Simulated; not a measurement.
# Magnetic state of CrPbO3 from several starts

Wanted: the moments of CrPbO3 and the energy of each order that was tried.

Main program and level: unnamed code; PBE with U = 3.5 eV on Cr d; plane-wave spin-polarised DFT, collinear, PAW, self-consistent single point; PAW set soft_1.

**What experiment says.**

“Unraveling structural, electronic, and magnetic ambiguities in Pb1-deltaCrO3 with an insulating charge-transfer band structure” (2024, arxiv:2410.11649) quotes from earlier work for PbCrO3, cubic perovskite (earlier literature sample): moment (ordered Cr moment from earlier neutron diffraction) 2.2 μB [literature value quoted from earlier neutron diffraction; measurement temperature not …].

Most raw output is cut from this account.

### 1. Set-up

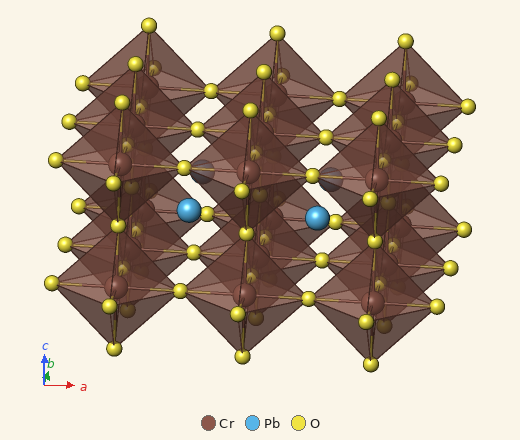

The cell as given, slightly off an axis (chromium brown, lead blue, oxygen yellow). 2×2×1 cells are drawn. Some periodic images of atoms are drawn too.

### 2. Order 1, typed as ferro +

A self-consistent run from these starting moments shows which magnetic state they lead to.

All moments start parallel, the simplest order.

Contents of input.yaml:

```yaml
crystal:
  lattice:
    - [4.0112, 0.0, 0.0]
    - [0.0, 4.0112, 0.0]
    - [0.0, 0.0, 4.0112]
  atoms:
    - { symbol: Cr, position: [0.0, 0.0, 0.0], spin: 3.0 }
    - { symbol: Pb, position: [0.5, 0.5, 0.5] }
    - { symbol: O, position: [0.0, 0.0, 0.5] }
    - { symbol: O, position: [0.0, 0.5, 0.0] }
    - { symbol: O, position: [0.5, 0.0, 0.0] }
magnetization:
  spin_polarized: true
kpoints:
  mp_grid: { grid: [6, 6, 6] }
hamiltonian:
  xc: pbe
  hubbard:
    sites: [{ species: Cr, l: d, u_eff: 3.5 }]
    projectors: ortho-atomic
  pseudopotentials: { kind: paw, paw: { folder: soft_1 } }
scf:
  occupations: { method: fermi_dirac, width: 0.05 }
checkpoint:
  write: ground.run
  compress: false
  write_wavefunctions: false
  write_every: 100000
```

On the command line:

```sh
dft run input.yaml --threads 4 --pin off --max-ram 8192MiB --backend cpu --events-out ev --progress --plain --runs-dir out
```

Elapsed: 3.2 s, on 4 threads of Intel Xeon at 2.60GHz (Ice Lake), shared host; peak memory 0.44 GiB; 7.8 s of CPU time.

Site moment by atom:

| atom | site moment (μB) |
| --- | --- |
| Cr1 | 2.23 |
| Pb2 | -0.04 |
| O3 | -0.20 |
| O4 | -0.20 |
| O5 | -0.20 |

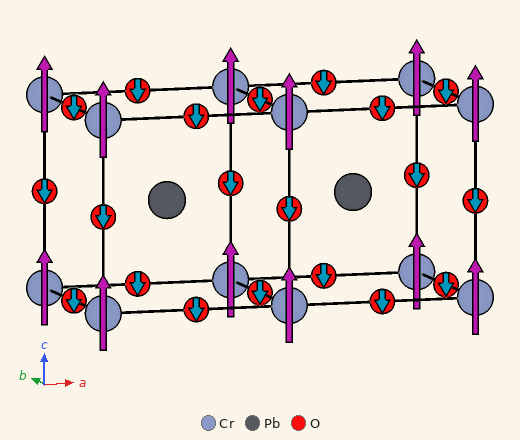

Site moment as arrows, the longest 2.23 μB. Up and down stand for the sign. Arrows give size and sign along the axis of quantisation, drawn up and down the page. Each arrow also spans its atom, so small moments look longer than they are. The two directions have two colours. 2×1×1 cells are drawn. Some periodic images of atoms are drawn too.

The run ends ferromagnetic, with moments up to 2.23 μB.

### 3. Run 2 (antiferro q=(0,0,1/2) +−)

Wavevectors q are in fractions of the reciprocal vectors of the first cell as typed.

Opposed moments come next; the k mesh has the same density, so that energies compare.

To compare like with like, the orbital state of the lowest run so far is carried over.

This order needs a doubled cell of 10 atoms.

Contents of input.yaml:

```yaml
crystal:
  lattice:
    - [4.0112, 0.0, 0.0]
    - [0.0, 4.0112, 0.0]
    - [0.0, 0.0, 8.0224]
  atoms:
    - { symbol: Cr, position: [0.0, 0.0, 0.0], spin: 3.0 }
    - { symbol: Cr, position: [0.0, 0.0, 0.5], spin: -3.0 }
    - { symbol: Pb, position: [0.5, 0.5, 0.25] }
    - { symbol: Pb, position: [0.5, 0.5, 0.75] }
    - { symbol: O, position: [0.0, 0.0, 0.25] }
    - { symbol: O, position: [0.0, 0.0, 0.75] }
    - { symbol: O, position: [0.0, 0.5, 0.0] }
    - { symbol: O, position: [0.0, 0.5, 0.5] }
    - { symbol: O, position: [0.5, 0.0, 0.0] }
    - { symbol: O, position: [0.5, 0.0, 0.5] }
magnetization:
  spin_polarized: true
kpoints:
  mp_grid: { grid: [6, 6, 3] }
hamiltonian:
  xc: pbe
  hubbard:
    occupation_matrices:
      a0_more:
        matrix:
          - [0.3601, 0.0, 0.0, 0.0, 0.0]
          - [0.0, 0.9114, 0.0, 0.0, 0.0]
          - [0.0, 0.0, 0.9114, 0.0, 0.0]
          - [0.0, 0.0, 0.0, 0.3601, 0.0]
          - [0.0, 0.0, 0.0, 0.0, 0.9114]
      a0_less:
        matrix:
          - [0.2592, 0.0, 0.0, 0.0, 0.0]
          - [0.0, 0.1075, 0.0, 0.0, 0.0]
          - [0.0, 0.0, 0.1075, 0.0, 0.0]
          - [0.0, 0.0, 0.0, 0.2592, 0.0]
          - [0.0, 0.0, 0.0, 0.0, 0.1075]
    sites:
      - { site: 0, l: d, u_eff: 3.5, starting_ns: [{ spin: up, occupation_matrix: a0_more }, { spin: down, occupation_matrix: a0_less }] }
      - { site: 1, l: d, u_eff: 3.5, starting_ns: [{ spin: up, occupation_matrix: a0_less }, { spin: down, occupation_matrix: a0_more }] }
    projectors: ortho-atomic
  pseudopotentials: { kind: paw, paw: { folder: soft_1 } }
scf:
  occupations: { method: fermi_dirac, width: 0.05 }
  lower_state_search: "off"
checkpoint:
  write: ground.run
  compress: false
  write_wavefunctions: false
  write_every: 100000
```

The job ended after 3.7 s (4 threads; peak memory 0.71 GiB; 13 s of CPU time).

Site moment by atom:

| atom | site moment (μB) |
| --- | --- |
| Cr1 | 2.20 |
| Cr2 | -2.20 |
| Pb3 | 0.00 |
| Pb4 | 0.00 |
| O5 | 0.00 |
| O6 | 0.00 |
| O7 | -0.17 |
| O8 | 0.17 |
| O9 | -0.17 |
| O10 | 0.17 |

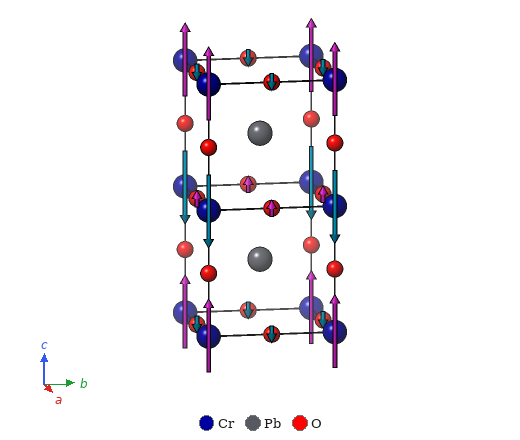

Site moment as arrows, the longest 2.20 μB. Up and down stand for the sign. Arrows give size and sign along the axis of quantisation, drawn up and down the page. Each arrow also spans its atom, so small moments look longer than they are. The two directions have two colours. Some periodic images of atoms are drawn too.

The run ends antiferromagnetic, with moments up to 2.20 μB, 16.4 meV an atom above the first run in free energy.

### 4. Run 3 (antiferro q=(1/2,1/2,1/2) +−)

The density is converged from the given moments; the state reached depends on that start.

To compare like with like, the orbital state of the lowest run so far is carried over.

This order needs a doubled cell of 10 atoms.

This run holds the same structure in another cell (a 4.011 → 8.022 Å, b 4.011 → 5.673 Å, c 8.022 → 5.673 Å, α 90.0 → 60.0°, β 90.0 → 45.0°, γ 90.0 → 45.0°).

input.yaml, the sections that differ from step 3:

```yaml
crystal:
  lattice:
    - [8.0224, 0.0, 0.0]
    - [4.0112, 4.0112, 0.0]
    - [4.0112, 0.0, 4.0112]
  atoms:
    - { symbol: Cr, position: [0.0, 0.0, 0.0], spin: 3.0 }
    - { symbol: Cr, position: [0.5, 0.0, 0.0], spin: -3.0 }
    - { symbol: Pb, position: [0.75, 0.5, 0.5] }
    - { symbol: Pb, position: [0.25, 0.5, 0.5] }
    - { symbol: O, position: [0.75, 0.0, 0.5] }
    - { symbol: O, position: [0.25, 0.0, 0.5] }
    - { symbol: O, position: [0.75, 0.5, 0.0] }
    - { symbol: O, position: [0.25, 0.5, 0.0] }
    - { symbol: O, position: [0.25, 0.0, 0.0] }
    - { symbol: O, position: [0.75, 0.0, 0.0] }
kpoints:
  mp_grid: { grid: [3, 6, 6] }
# magnetization, hamiltonian, scf, checkpoint: as in step 3
```

Wall time 2.1 s (4 threads); peak memory 0.64 GiB.

Site moment by atom:

| atom | site moment (μB) |
| --- | --- |
| Cr1 | 2.23 |
| Cr2 | -2.23 |
| Pb3 | 0.00 |
| Pb4 | 0.00 |
| O5 | 0.00 |
| O6 | 0.00 |
| O7 | 0.00 |
| O8 | 0.00 |
| O9 | 0.00 |
| O10 | 0.00 |

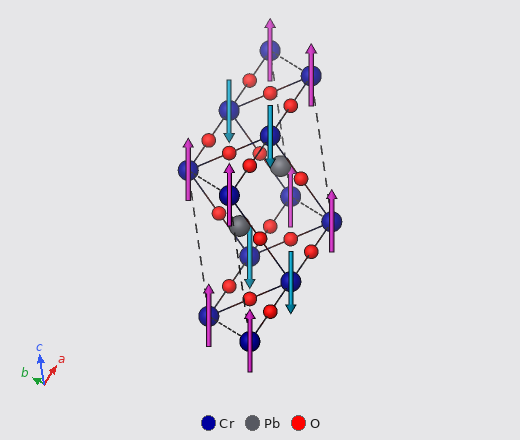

Site moment as arrows, the longest 2.23 μB. Up and down stand for the sign. Arrows give size and sign along the axis of quantisation, drawn up and down the page. The two directions have two colours. Some periodic images of atoms are drawn too.

The run ends antiferromagnetic, with moments up to 2.23 μB, 22.1 meV an atom above the first run in free energy.

### 5. Order 4, typed as antiferro q=(0,1/2,1/2) +−

To compare like with like, the orbital state of the lowest run so far is carried over.

The cell is doubled to 10 atoms to hold this order.

This run holds the same structure in another cell (a 8.022 → 4.011 Å, b 5.673 → 8.022 Å, α 60.0 → 45.0°, β 45.0 → 90.0°, γ 45.0 → 90.0°).

input.yaml, the sections that differ from step 4:

```yaml
crystal:
  lattice:
    - [4.0112, 0.0, 0.0]
    - [0.0, 8.0224, 0.0]
    - [0.0, 4.0112, 4.0112]
  atoms:
    - { symbol: Cr, position: [0.0, 0.0, 0.0], spin: 3.0 }
    - { symbol: Cr, position: [0.0, 0.5, 0.0], spin: -3.0 }
    - { symbol: Pb, position: [0.5, 0.0, 0.5] }
    - { symbol: Pb, position: [0.5, 0.5, 0.5] }
    - { symbol: O, position: [0.0, 0.75, 0.5] }
    - { symbol: O, position: [0.0, 0.25, 0.5] }
    - { symbol: O, position: [0.0, 0.25, 0.0] }
    - { symbol: O, position: [0.0, 0.75, 0.0] }
    - { symbol: O, position: [0.5, 0.0, 0.0] }
    - { symbol: O, position: [0.5, 0.5, 0.0] }
kpoints:
  mp_grid: { grid: [6, 3, 6] }
# magnetization, hamiltonian, scf, checkpoint: as in step 4
```

Elapsed: 4.1 s, on 4 threads; peak memory 0.76 GiB; 15 s of CPU time.

The run ends antiferromagnetic, with moments up to 2.22 μB, 15.9 meV an atom above the first run in free energy.

### 6. Ranking

Lowest of the starts tried; no proof of the ground state. Ranking, by row:

| typed order | final state | order kept | energy over the lowest (meV an atom) | energy (meV a magnetic atom) | largest moment (μB) | net moment (μB a cell) | atoms |
| --- | --- | --- | --- | --- | --- | --- | --- |
| ferro + | ferromagnetic | yes | 0 | 0 | 2.229 | 2.001 | 5 |
| antiferro q=(0,1/2,1/2) +- | antiferromagnetic | yes | 15.94 | 79.7 | 2.221 | 0 | 10 |
| antiferro q=(0,0,1/2) +- | antiferromagnetic | yes | 16.4 | 82.01 | 2.201 | 0 | 10 |
| antiferro q=(1/2,1/2,1/2) +- | antiferromagnetic | yes | 22.13 | 110.6 | 2.227 | 0 | 10 |

### 7. Against a Heisenberg model

Couplings from a run on the lowest state (constrained moments), the nearest shells, then any above a tenth of the largest J:

| pair | distance (Å) | mean J (meV) | range within the shell (meV) |
| --- | --- | --- | --- |
| Cr–Cr | 4.01 | 3.94 | 0 |
| Cr–Cr | 5.67 | 2.19 | 0 |
| Cr–Cr | 6.95 | 1.44 | 0 |
| Cr–Cr | 8.02 | -0.169 | 0 |
| Cr–Cr | 8.97 | 0.0582 | 0 |

With E = −Σ J e·e over ordered pairs, summed pair by pair out to 9.83 Å, the orders cost (meV a magnetic atom):

| typed order | self-consistent | from the couplings |
| --- | --- | --- |
| ferro + | 0.0 | 0.0 |
| antiferro q=(0,1/2,1/2) +- | 79.7 | 68.5 |
| antiferro q=(0,0,1/2) +- | 82.0 | 74.8 |
| antiferro q=(1/2,1/2,1/2) +- | 110.6 | 73.1 |

### 8. What came out

```yaml
lowest_state_found: ferromagnetic (typed ferro +)
largest_site_moment_in_that_state: 2.23 μB
net_moment_a_cell_in_that_state: 2 μB
next_state: antiferromagnetic, 79.7 meV a magnetic atom higher
```

Of the runs that finished, the ferromagnetic state from the start «ferro +» lies lowest, with moments up to 2.23 μB, 80 meV a magnetic atom below the next, an antiferromagnetic state. The moments on Cr change by no more than 2 % between the orders, so they keep their size. The couplings rank the orders otherwise than the self-consistent runs; why was not tested.

To bear in mind: Only free energies at a smearing of 0.05 eV are compared; with states at the Fermi level the differences shift at zero width. Only 4 distinct end states were reached, which is no proof of the ground state: further patterns and wavevectors are not in the ranking. Computed site moments are spin alone, inside a sphere; measured ones hold the orbital part as well. The cell is a database entry; whether it is the phase that this substance takes at low temperature was not checked, so the results belong to this structure alone. This state has no gap, for one spin at least. Whether the real crystal is a metal was not checked: correlation or a distortion that this level or cell lacks can open a gap in such compounds, and a U can create order in a metal.

Calculation against experiment:

| quantity | measured | PBE with U = 3.5 eV on Cr d |
| --- | --- | --- |
| moment (Cr) (μB) | 2.2 | 2.23 (+1.3 %) |

Measured values from arxiv:2410.11649 (2024).

How well it matches: The moment is off by +1.3 %. No cell relaxation is part of this session.

[Logs and program files are shortened in this print: banners, set-up blocks, solver, clock and traceback lines can be left out without a mark of their own.]

[Logs are printed without paths, hosts, clocks, repeated set-up lines and the standing remarks that a program may print on its own settings, such as how far it seeks lower states.]

[Hosts, paths, dates, database ids (printed as entryN), source tags and the programs' standing remarks are cut or masked in the printed files.]

[Where a cell is said to come from a database of computed structures, the database is the Materials Project.]
